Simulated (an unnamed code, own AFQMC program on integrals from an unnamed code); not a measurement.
# CH₂Si (triplet): AFQMC on the coupled-cluster ladder at distance Si1–C2 = 3.337 Å, cc-pVDZ

Aim: compute CH₂Si (triplet) with auxiliary-field quantum Monte Carlo on the same integrals as coupled cluster, and set the energies side by side.

Method: cc-pVDZ, frozen cores; program: unnamed code, Gaussian basis, and an in-house AFQMC program on its integrals; all values are calculated.

Plan: PBE (unrestricted); r2SCAN (unrestricted); PBE0 (unrestricted); B3LYP (unrestricted); wB97M-V (unrestricted); B2PLYP (unrestricted); CCSD(T) on UHF; CCSDT(Q) on UHF; Phaseless AFQMC, CISD trial on UHF; CCSD(T) on ROHF; CCSDT(Q) on ROHF; Phaseless AFQMC, CISD trial on ROHF.

1 further run of the same task is left out (it didn't finish). Runs told in other sessions of the task aren't counted.

## 1. The geometry

The geometry derives from a PBE0/def2-TZVP stationary point (not a proven minimum). One bond is set to the value named and the two fragments are kept rigid.

4 atoms, charge 0, spin multiplicity 3.

Atoms are counted from 1 here; the program's logs count them from 0.

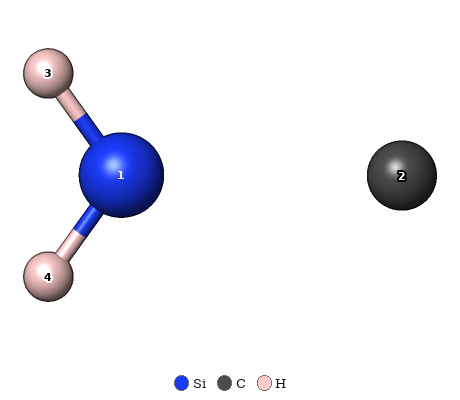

The structure; silicon blue, carbon dark grey, hydrogen pink; atoms are numbered from 1 in the order of the file.

## 2. PBE (unrestricted)

The input, in.yaml:

```yaml
crystal:
  periodic: [false, false, false]
  atoms:
    - {symbol: Si, position_ang: [0.000000, 0.000000, 0.910094]}
    - {symbol: C, position_ang: [0.000000, 0.000000, -2.426906]}
    - {symbol: H, position_ang: [0.000000, 1.212489, 1.780070]}
    - {symbol: H, position_ang: [0.000000, -1.212489, 1.780070]}
basis:
  gaussian: {orbitals: cc-pVDZ}
magnetization: {spin_polarized: true, initial_magnetization: 2}
hamiltonian: {xc: {name: PBE}}
output: {orbitals: {seedname: orbitals}}
```

Command:

```bash
$ dft run in.yaml --threads 1 --pin off --events-out ev --progress --plain --max-ram 1382MiB
```

Output:

```text
Functional definition: PBE
  name "PBE"
  cite "Perdew, Burke & Ernzerhof, Phys. Rev. Lett. 77, 3865 (1996) doi:10.1103/PhysRevLett.77.3865"
  parent pbe
  parameter kappa = 0.804
  parameter beta = 0.06672455060314922
  exchange = pbe_x(kappa = kappa, mu = beta*pi^2/3)
  correlation = pbe_c(beta = beta)
534 factors; their error is unknown
mean field evaluation 1: about -8930.8487 eV, gradient 1.2e1 eV
mean field evaluation 2: about -8920.5938 eV, gradient 2.6e1 eV
mean field evaluation 4: about -8928.3413 eV, gradient 1.9e1 eV
mean field evaluation 8: about -8932.1088 eV, gradient 6.0e-2 eV
mean field evaluation 16: about -8932.1089 eV, gradient 4.6e-6 eV
mean field evaluation 32: about -8931.5189 eV, gradient 2.2e-4 eV
mean field evaluation 64: about -8931.8233 eV, gradient 1.1e0 eV
mean field evaluation 96: about -8931.4004 eV, gradient 3.5e0 eV
mean field evaluation 128: about -8930.9143 eV, gradient 8.2e-1 eV
mean field -8932.10894686 eV, -328.2489493961 hartree, gradient 3.9e-6 eV, S^2 2.032578; 17 other end points of the search recorded, 0 dependent functions left out
reference -8932.10897724 eV, -328.2489505127 hartree; 12, 10 occupied and 30, 32 virtual orbitals, 534 factors
Total energy: -8932.10897724 eV, -328.2489505127 hartree
```

Wall time 10 s (1 thread of Intel Xeon Platinum 8259CL at 2.50GHz (Skylake/Cascade Lake), shared host).

From the report: ⟨S²⟩ of the determinant 2.033 (pure triplet: 2.00).

## 3. r2SCAN (unrestricted)

Changes to in.yaml since step 2:

```diff
@@ -10,3 +10,2 @@
 magnetization: {spin_polarized: true, initial_magnetization: 2}
-hamiltonian: {xc: {name: PBE}}
-output: {orbitals: {seedname: orbitals}}
+hamiltonian: {xc: {name: r2SCAN}}
```

The command is unchanged.

Output, cut to the lines that bear on the results:

```text
Functional definition: r2SCAN
  name "r2SCAN"
  cite "Furness, Kaplan, Ning, Perdew & Sun, J. Phys. Chem. Lett. 11, 8208 (2020) doi:10.1021/acs.jpclett.0c02405"
  cite "Furness, Kaplan, Ning, Perdew & Sun, J. Phys. Chem. Lett. 11, 9248 (2020) doi:10.1021/acs.jpclett.0c03077"
  parent r2scan
[...]
534 factors; their error is unknown
[...]
mean field -8936.35308460 eV, -328.4049185812 hartree, gradient 5.1e-6 eV, S^2 2.330940; 20 other end points of the search recorded, 0 dependent functions left out
reference -8936.35309440 eV, -328.4049189417 hartree; 12, 10 occupied and 30, 32 virtual orbitals, 534 factors
Total energy: -8936.35309440 eV, -328.4049189417 hartree
```

Run time: 29 s. Hardware: 1 thread of Intel Xeon Platinum 8259CL at 2.50GHz (Skylake/Cascade Lake), shared host.

From the report: ⟨S²⟩ of the determinant 2.331 (pure triplet: 2.00).

## 4. PBE0 (unrestricted)

Changes to in.yaml since step 3:

```diff
@@ -10,2 +10,3 @@
 magnetization: {spin_polarized: true, initial_magnetization: 2}
-hamiltonian: {xc: {name: r2SCAN}}
+hamiltonian: {xc: {name: PBE0}}
+output: {orbitals: {seedname: orbitals}}
```

Launched as before.

Output, cut to the lines that bear on the results:

```text
Functional definition: PBE0
  name "PBE0"
  cite "Adamo & Barone, J. Chem. Phys. 110, 6158 (1999) doi:10.1063/1.478522"
  cite "Perdew, Burke & Ernzerhof, Phys. Rev. Lett. 77, 3865 (1996) doi:10.1103/PhysRevLett.77.3865"
  parent pbe
[...]
404 factors; integrals over basis functions are off by at most 1.2e-3 eV
[...]
mean field -8933.02499093 eV, -328.2826133949 hartree, gradient 1.2e-5 eV, S^2 2.167890; 7 other end points of the search recorded, 0 dependent functions left out
reference -8933.02501418 eV, -328.2826142492 hartree; 12, 10 occupied and 30, 32 virtual orbitals, 404 factors
Total energy: -8933.02501418 eV, -328.2826142492 hartree
```

It took 7.5 s on 1 thread of Intel Xeon Platinum 8259CL at 2.50GHz (Skylake/Cascade Lake), shared host.

From the report: ⟨S²⟩ of the determinant 2.168 (pure triplet: 2.00).

## 5. B3LYP (unrestricted)

Changes to in.yaml since step 4:

```diff
@@ -10,3 +10,2 @@
 magnetization: {spin_polarized: true, initial_magnetization: 2}
-hamiltonian: {xc: {name: PBE0}}
-output: {orbitals: {seedname: orbitals}}
+hamiltonian: {xc: {name: B3LYP}}
```

The command is unchanged.

Output, cut to the lines that bear on the results:

```text
Functional definition: B3LYP
  name "B3LYP"
  cite "Stephens, Devlin, Chabalowski & Frisch, J. Phys. Chem. 98, 11623 (1994) doi:10.1021/j100096a001"
  cite "Becke, Phys. Rev. A 38, 3098 (1988) doi:10.1103/PhysRevA.38.3098"
  cite "Lee, Yang & Parr, Phys. Rev. B 37, 785 (1988) doi:10.1103/PhysRevB.37.785"
  cite "Vosko, Wilk & Nusair, Can. J. Phys. 58, 1200 (1980) doi:10.1139/p80-159"
[...]
404 factors; integrals over basis functions are off by at most 1.2e-3 eV
[...]
mean field -8938.57504513 eV, -328.4865741249 hartree, gradient 6.9e-6 eV, S^2 2.008059; 3 other end points of the search recorded, 0 dependent functions left out
reference -8938.57525993 eV, -328.4865820185 hartree; 12, 10 occupied and 30, 32 virtual orbitals, 404 factors
Total energy: -8938.57525993 eV, -328.4865820185 hartree
```

Run time: 4.5 s. Hardware: 1 thread of Intel Xeon Platinum 8259CL at 2.50GHz (Skylake/Cascade Lake), shared host.

From the report: ⟨S²⟩ of the determinant 2.008 (pure triplet: 2.00).

## 6. wB97M-V (unrestricted)

Changes to in.yaml since step 5:

```diff
@@ -10,2 +10,3 @@
 magnetization: {spin_polarized: true, initial_magnetization: 2}
-hamiltonian: {xc: {name: B3LYP}}
+hamiltonian: {xc: {name: wB97M-V}}
+output: {orbitals: {seedname: orbitals}}
```

Launched as before.

Output, cut to the lines that bear on the results:

```text
Functional definition: wB97M-V
  name "wB97M-V"
  cite "Mardirossian & Head-Gordon, J. Chem. Phys. 144, 214110 (2016) doi:10.1063/1.4952647"
  cite "Becke, J. Chem. Phys. 107, 8554 (1997) doi:10.1063/1.475007"
  cite "Vydrov & Van Voorhis, J. Chem. Phys. 133, 244103 (2010) doi:10.1063/1.3521275"
  # Of w^i u^j: cxij and so on, Table III.
[...]
  gx(w, u) = 1 - cx + cx01*u + cx10*w
  gss(w, u) = css00 + css04*u^4 + css10*w + css20*w^2 + css43*w^4*u^3
  gos(w, u) = cos00 + cos10*w + (cos20 + cos21*u)*w^2 + (cos60 + cos61*u)*w^6
[...]
      + integral(e_c_pw_mod_opposite_spin*gos(b97_w_opposite, b97_u_opposite)) + vv10(b, c)
404 factors; integrals over basis functions are off by at most 1.2e-3 eV
142 factors; integrals over basis functions are off by at most 4.8e-5 eV
[...]
mean field -8936.74390007 eV, -328.4192807849 hartree, gradient 6.0e-6 eV, S^2 2.005967; 3 other end points of the search recorded, 0 dependent functions left out
reference -8936.74393531 eV, -328.4192820801 hartree; 12, 10 occupied and 30, 32 virtual orbitals, 404 factors
Total energy: -8936.74393531 eV, -328.4192820801 hartree
```

Run time: 7.5 s. Hardware: 1 thread of Intel Xeon Platinum 8259CL at 2.50GHz (Skylake/Cascade Lake), shared host.

From the report: ⟨S²⟩ of the determinant 2.006 (pure triplet: 2.00).

## 7. B2PLYP (unrestricted)

Changes to in.yaml since step 6:

```diff
@@ -10,3 +10,3 @@
 magnetization: {spin_polarized: true, initial_magnetization: 2}
-hamiltonian: {xc: {name: wB97M-V}}
-output: {orbitals: {seedname: orbitals}}
+hamiltonian: {xc: {name: B2PLYP}}
+correlation: {electrons: outside_noble_gas}
```

Same command.

Output, cut to the lines that bear on the results:

```text
Functional definition: B2PLYP
  name "B2PLYP"
  cite "Grimme, J. Chem. Phys. 124, 034108 (2006) doi:10.1063/1.2148954"
  cite "Becke, Phys. Rev. A 38, 3098 (1988) doi:10.1103/PhysRevA.38.3098"
  cite "Lee, Yang & Parr, Phys. Rev. B 37, 785 (1988) doi:10.1103/PhysRevB.37.785"
[...]
404 factors; integrals over basis functions are off by at most 1.2e-3 eV
[...]
mean field -8932.01429413 eV, -328.2454709724 hartree, gradient 3.0e-6 eV, S^2 2.224079; 8 other end points of the search recorded, 0 dependent functions left out
6 core orbitals not correlated: weight in the atoms' cores, before any rotation towards them, 1.000 or more for the frozen orbitals, at most 0.000 for the correlated occupied ones
reference -8932.01442913 eV, -328.2454759337 hartree; 6, 4 occupied and 30, 32 virtual orbitals, 404 factors
second order -4.74134553 eV of doubles, -0.00000000 eV of singles
Total energy: -8933.29459242 eV, -328.2925210669 hartree
```

Wall time 7.5 s (1 thread of Intel Xeon Platinum 8259CL at 2.50GHz (Skylake/Cascade Lake), shared host).

From the report: ⟨S²⟩ of the determinant 2.224 (pure triplet: 2.00).

## 8. CCSD(T) on UHF

Changes to in.yaml since step 7:

```diff
@@ -10,3 +10,2 @@
 magnetization: {spin_polarized: true, initial_magnetization: 2}
-hamiltonian: {xc: {name: B2PLYP}}
-correlation: {electrons: outside_noble_gas}
+correlation: {method: ccsd_t, electrons: outside_noble_gas, hamiltonian_folder: ham}
```

Launched as before.

Output, cut to the lines that bear on the results:

```text
Functional definition: HF
  name "HF"
  cite "Fock, Z. Phys. 61, 126 (1930) doi:10.1007/BF01340294"
  parent pbe
[...]
404 factors; integrals over basis functions are off by at most 1.2e-3 eV
[...]
mean field -8917.41307588 eV, -327.7088860989 hartree, gradient 2.2e-6 eV, S^2 2.516624; 41 other end points of the search recorded, 0 dependent functions left out
determinant -8917.41307588 eV, -327.7088860989 hartree, with singles and doubles -8922.35212313 eV, -327.8903927377 hartree
determinant -8917.18452148 eV, -327.7004868795 hartree, with singles and doubles -8922.03293840 eV, -327.8786629151 hartree
determinant -8917.18200912 eV, -327.7003945522 hartree, with singles and doubles -8922.03913634 eV, -327.8788906852 hartree
determinant -8916.89350309 eV, -327.6897921511 hartree, with singles and doubles -8922.12463026 eV, -327.8820325287 hartree
[...]
determinant -8917.18200912 eV, -327.7003945522 hartree, with singles and doubles -8922.10575436 eV, -327.8813388522 hartree
determinant -8916.89350309 eV, -327.6897921511 hartree, with singles and doubles -8922.12429789 eV, -327.8820203145 hartree
determinant -8916.88597937 eV, -327.6895156593 hartree, with singles and doubles -8922.11856661 eV, -327.8818096937 hartree
determinant -8917.24585796 eV, -327.7027409539 hartree, with singles and doubles -8922.42813081 eV, -327.8931859682 hartree
6 core orbitals not correlated: weight in the atoms' cores, before any rotation towards them, 1.000 or more for the frozen orbitals, at most 0.000 for the correlated occupied ones
reference -8917.41307588 eV, -327.7088860989 hartree; 6, 4 occupied and 30, 32 virtual orbitals, 404 factors
second order -3.58435269 eV of doubles, -0.00000000 eV of singles
cycle   1  -4.99957319 eV  change   -3.8e-6 eV  update   4.8e-6
cycle   2  -4.99957683 eV  change   -3.6e-6 eV  update   4.0e-6
perturbative correction -0.10076668 eV, -0.0037031074 hartree
Total energy: -8922.51341939 eV, -327.8963202659 hartree
```

Wall time 34 s (1 thread of Intel Xeon Platinum 8259CL at 2.50GHz (Skylake/Cascade Lake), shared host).

From the report: ⟨S²⟩ of the determinant 2.517 (pure triplet: 2.00); correlation -5.1003 eV; T1 0.092; largest double amplitude 0.11. The determinant of CCSD(T) (⟨S²⟩ 2.52) is far from a pure spin state, so its energy mixes those of several spin states; high orders of coupled cluster remove much of that, low ones don't.

This run also writes the integrals to the folder ham.

## 9. CCSDT(Q) on UHF

Changes to in.yaml since step 8:

```diff
@@ -10,2 +10,2 @@
 magnetization: {spin_polarized: true, initial_magnetization: 2}
-correlation: {method: ccsd_t, electrons: outside_noble_gas, hamiltonian_folder: ham}
+correlation: {method: ccsdt_q, electrons: outside_noble_gas}
```

Same command.

Output, cut to the lines that bear on the results:

```text
Functional definition: HF
  name "HF"
  cite "Fock, Z. Phys. 61, 126 (1930) doi:10.1007/BF01340294"
  parent pbe
[...]
769 factors; integrals over basis functions are off by at most 1.5e-7 eV
[...]
mean field -8917.41313602 eV, -327.7088883089 hartree, gradient 2.2e-6 eV, S^2 2.516633; 41 other end points of the search recorded, 0 dependent functions left out
determinant -8917.41313602 eV, -327.7088883089 hartree, with singles and doubles -8922.35219252 eV, -327.8903952875 hartree
determinant -8917.18457797 eV, -327.7004889555 hartree, with singles and doubles -8922.03299618 eV, -327.8786650384 hartree
determinant -8917.18206783 eV, -327.7003967097 hartree, with singles and doubles -8922.03919315 eV, -327.8788927729 hartree
determinant -8916.89354915 eV, -327.6897938438 hartree, with singles and doubles -8922.12469540 eV, -327.8820349228 hartree
[...]
determinant -8916.89354915 eV, -327.6897938438 hartree, with singles and doubles -8922.12436274 eV, -327.8820226977 hartree
determinant -8916.88602062 eV, -327.6895171753 hartree, with singles and doubles -8922.11862732 eV, -327.8818119247 hartree
determinant -8917.24591082 eV, -327.7027428964 hartree, with singles and doubles -8922.42820179 eV, -327.8931885766 hartree
6 core orbitals not correlated: weight in the atoms' cores, before any rotation towards them, 1.000 or more for the frozen orbitals, at most 0.000 for the correlated occupied ones
reference -8917.41313602 eV, -327.7088883089 hartree; 6, 4 occupied and 30, 32 virtual orbitals, 769 factors
second order -3.58438252 eV of doubles, -0.00000000 eV of singles
cycle   1  -4.43410781 eV  change   -8.5e-1 eV  update   8.0e-2
[...]
cycle  65  -5.14571474 eV  change    1.3e-7 eV  update   1.2e-6
perturbative correction -0.00652367 eV, -0.0002397403 hartree
Total energy: -8922.56537442 eV, -327.8982295779 hartree
```

It took 82 s on 1 thread of Intel Xeon Platinum 8259CL at 2.50GHz (Skylake/Cascade Lake), shared host; peak memory 0.31 GiB.

From the report: ⟨S²⟩ of the determinant 2.517 (pure triplet: 2.00); correlation -5.1522 eV; T1 0.107; largest double amplitude 0.14. The determinant of CCSDT(Q) (⟨S²⟩ 2.52) is far from a pure spin state, so its energy mixes those of several spin states; high orders of coupled cluster remove much of that, low ones don't.

## 10. Phaseless AFQMC, CISD trial on UHF

It reads the integrals that the CCSD(T) run on this determinant wrote.

Command:

```bash
$ afqmc ham --method phaseless --trial cisd --walkers 60 --populations 1 --least-time 40 --time-step 0.005 --steps-per-block 50 --equilibration-blocks 40 --max-blocks 300 --target-error 0.00076 --factor-cut 1e-05 --start spin_pure --seed 5371 --release-times 0.24,0.51,0.99,1.62,2.4 --release-step 0.03 --release-every 4 --taylor-order 6
```

Output:

```text
orbitals 36  electrons 6 4  factors 248 of 404
reference energy -327.70888610 Eh
CCSD correlation -0.18373102 Eh in 30 cycles, weight of the determinant in the CISD state 0.7327
energy of the start -327.861348 Eh
 block  time / (1/Eh)  mean weight  energy / Eh
     1     0.250  1.0020  -327.871085
     2     0.500  1.0005  -327.876502
     3     0.750  0.9983  -327.885094
     4     1.000  0.9998  -327.888147
     5     1.250  0.9975  -327.889492
     6     1.500  0.9978  -327.891545
     7     1.750  1.0001  -327.889574
     8     2.000  0.9978  -327.893201
     9     2.250  1.0004  -327.892409
    10     2.500  1.0000  -327.896877
    11     2.750  0.9990  -327.899146
    16     4.000  1.0000  -327.899247
    21     5.250  0.9996  -327.894221
    26     6.500  0.9986  -327.894123
    31     7.750  0.9999  -327.893781
    36     9.000  1.0000  -327.899116
    41    10.250  0.9993  -327.891836
    46    11.500  0.9997  -327.896368
    51    12.750  0.9942  -327.894325
    56    14.000  1.0029  -327.899728
    61    15.250  0.9995  -327.895876
    66    16.500  1.0000  -327.892795
    71    17.750  0.9959  -327.900033
    76    19.000  1.0008  -327.902715
    81    20.250  1.0010  -327.890675
    86    21.500  0.9980  -327.896812
    91    22.750  1.0012  -327.899699
    96    24.000  1.0001  -327.893784
   101    25.250  1.0008  -327.899836
   106    26.500  0.9983  -327.896346
   111    27.750  1.0045  -327.902991
   116    29.000  1.0021  -327.894461
   121    30.250  0.9988  -327.893951
   126    31.500  0.9989  -327.893131
   131    32.750  1.0004  -327.900928
   136    34.000  0.9993  -327.899861
   141    35.250  0.9998  -327.895361
   146    36.500  1.0011  -327.897492
   151    37.750  0.9999  -327.892000
   156    39.000  1.0001  -327.896478
   161    40.250  0.9995  -327.895441
   166    41.500  0.9991  -327.894096
   171    42.750  0.9999  -327.893944
   176    44.000  1.0015  -327.891775
   181    45.250  0.9999  -327.891256
   186    46.500  1.0001  -327.899664
   191    47.750  0.9979  -327.903343
   196    49.000  1.0024  -327.902644
blocks merged  error / Eh  count
     1  0.000368  160
     2  0.000464  80
     4  0.000553  40
     8  0.000605  20
    16  0.000738  10
released: time / (1/Eh)  energy / Eh  error  mean overlap
  0.24  -327.896162  0.000670  1.0214
  0.51  -327.896930  0.000697  1.0161
  0.99  -327.896550  0.000853  1.0261
  1.62  -327.896212  0.000898  1.0410
  2.40  -327.896137  0.001042  1.0656
energy -327.896469 +/- 0.000605 Eh
```

Energy -8922.5175 ± 0.0165 eV. Caveats: constraint bias not in the error. The error still grows with block length (0.0150 to 0.0201 eV), so the bar may be too small.

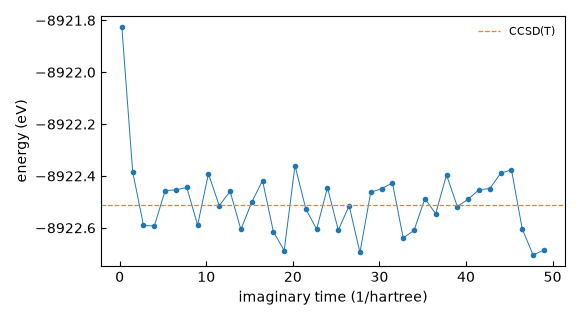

Block energies along the walk.

## 11. CCSD(T) on ROHF

Changes to in.yaml since step 9:

```diff
@@ -9,3 +9,3 @@
   gaussian: {orbitals: cc-pVDZ}
-magnetization: {spin_polarized: true, initial_magnetization: 2}
-correlation: {method: ccsdt_q, electrons: outside_noble_gas}
+magnetization: {spin_polarized: false, initial_magnetization: 2}
+correlation: {method: ccsd_t, electrons: outside_noble_gas, hamiltonian_folder: ham}
```

Command:

```bash
$ dft run in.yaml --threads 1 --pin off --events-out ev --progress --plain --max-ram 1382MiB
```

Output, cut to the lines that bear on the results:

```text
Functional definition: HF
  name "HF"
  cite "Fock, Z. Phys. 61, 126 (1930) doi:10.1007/BF01340294"
  parent pbe
[...]
404 factors; integrals over basis functions are off by at most 1.2e-3 eV
[...]
mean field -8917.12915834 eV, -327.6984523217 hartree, gradient 4.2e-6 eV, S^2 2.000000; 16 other end points of the search recorded, 0 dependent functions left out
[...]
determinant -8917.12915834 eV, -327.6984523217 hartree, with singles and doubles -8922.42659385 eV, -327.8931294862 hartree
determinant -8916.77579607 eV, -327.6854664978 hartree, with singles and doubles -8922.12226946 eV, -327.8819457711 hartree
determinant -8916.76815143 eV, -327.6851855626 hartree, with singles and doubles -8922.11656390 eV, -327.8817360956 hartree
determinant -8914.55924982 eV, -327.6040099257 hartree, with singles and doubles -8919.94903023 eV, -327.8020807024 hartree
[...]
determinant -8916.76815143 eV, -327.6851855626 hartree, with singles and doubles -8922.11618049 eV, -327.8817220056 hartree
determinant -8917.08052407 eV, -327.6966650451 hartree, with singles and doubles -8922.42337230 eV, -327.8930110963 hartree
determinant -8917.08052407 eV, -327.6966650451 hartree, with singles and doubles -8922.42623942 eV, -327.8931164611 hartree
unrestricted determinant -8917.41307588 eV, -327.7088860989 hartree, S^2 2.5166
6 core orbitals not correlated: weight in the atoms' cores, before any rotation towards them, 1.000 or more for the frozen orbitals, at most 0.000 for the correlated occupied ones
reference -8917.12915834 eV, -327.6984523217 hartree; 6, 4 occupied and 30, 32 virtual orbitals, 404 factors
second order -3.89084268 eV of doubles, -0.07833786 eV of singles
cycle   1  -5.29728899 eV  change   -5.9e-6 eV  update   4.7e-6
perturbative correction -0.10093631 eV, -0.0037093411 hartree
Total energy: -8922.52738364 eV, -327.8968334426 hartree
```

Run time: 9.5 s. Hardware: 1 thread of Intel Xeon Platinum 8259CL at 2.50GHz (Skylake/Cascade Lake), shared host.

From the report: correlation -5.3982 eV; T1 0.017; largest double amplitude 0.11.

This run also writes the integrals to the folder ham.

(Continued in part 2 of 2.)
